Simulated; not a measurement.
In doubt: the elements are of a kind flagged for part-filled d or f shells, though by formal charges that shell is empty here, so the flag may not apply.

The crystal is CeO2 (Fm-3m).

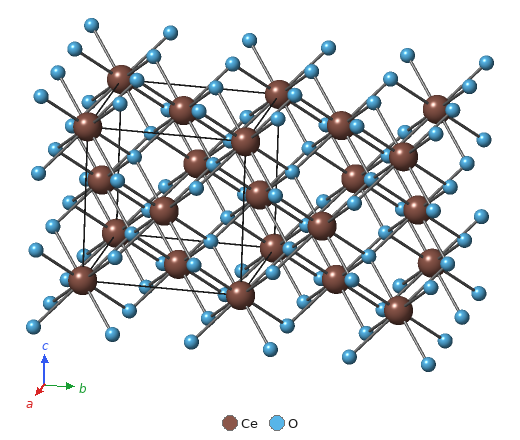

The structure (cerium brown, oxygen blue). 1×2×1 conventional cells are drawn. Some periodic images of atoms are drawn too.

```xyz
3
Lattice="0.0000 2.7037 2.7037 2.7037 0.0000 2.7037 2.7037 2.7037 0.0000" Properties=species:S:1:pos:R:3 pbc="T T T"
Ce    0.0000    0.0000    0.0000
O     1.3518    1.3518    1.3518
O     4.0555    4.0555    4.0555
```

The cell and positions come from the Crystallography Open Database and are kept as given unless a step says otherwise. Spin-orbit coupling is left out unless a run names it.

Gaps computed with an electronic-structure code without a self-energy: LDA 1.91 eV, PBE 1.96 eV, PBE0 4.36 eV and DDH-PBE0 3.12 eV. The mean ε∞ by PBE perturbation theory is 7.79.

Estimate the G0W0@PBE gap with 6×6×6 mesh, 253 empty bands, screening to 200 eV, PAW set soft_1 files.

About 3.89 eV: on its mesh the run moves the gap from 2.08 eV by +1.81 eV. A band edge moves to another state on the way. Among the scalar-relativistic levels given, PBE0 is nearest (+0.47 eV). One-shot corrections scale roughly with one over ε∞, here 0.13. Bands and cutoff are finite, so the gap is not at the basis limit. The miss can reach some tenths of an eV and take either sign; the mesh is an error of its own. Empty 4f levels lie among the conduction bands. Their place in the start is unsure; it enters the screening, and the edge itself where they lie low. The runs have no spin polarisation. For a closed low-spin shell that is the natural state; where a d or f shell is open it is a constraint, and the gap is then not the crystal's own. The compound holds f electrons or empty f levels, where one-shot G0W0 is unsure. The many-body steps are scalar-relativistic: spin-orbit coupling is not in them. The program marks a band-edge row as in doubt, so the gap is less sure than its digits.

Measured cost of this study's runs, whether or not they are used above (CeO2, 3 atoms, cutoff 420 eV), all on 1 × NVIDIA H100 80GB HBM3 (shared by up to 6 runs) with 3 threads of AMD EPYC 7R13 (Zen 3), shared host:

| run | level | k-mesh | empty bands | screening cutoff | frequencies | wall time |
| --- | --- | --- | --- | --- | --- | --- |
| SCF and bands | PBE | 8×8×8 | – | – | – | 4.9 s |
| G0W0 | PBE | 6×6×6 | 253 | 200 eV | contour deformation | 18 s |
| dielectric response | PBE | 6×6×6 | – | – | – | 23 s |
| SCF and bands | PBE0 | 6×6×6 | – | – | – | 23 s |
| SCF and bands | LDA | 8×8×8 | – | – | – | 8.2 s |
| SCF and bands | dielectric-dependent PBE0 | 6×6×6 | – | – | – | 36 s |

[Paths, hosts, dates, memory and timing lines, banners, echoed tables and standing remarks are left out of the program output.]

[Logs are printed without paths, hosts, clocks, repeated set-up lines and the standing remarks that a program may print on its own settings, such as how far it seeks lower states.]

[Runs of the session that timed out or met a known fault of the program may be left out.]

[Cells called generated may have been cut or substituted from an entry of the Crystallography Open Database or the Materials Project.]

[Hosts, paths, dates, database ids (printed as entryN), source tags and the programs' standing remarks are cut or masked in the printed files.]
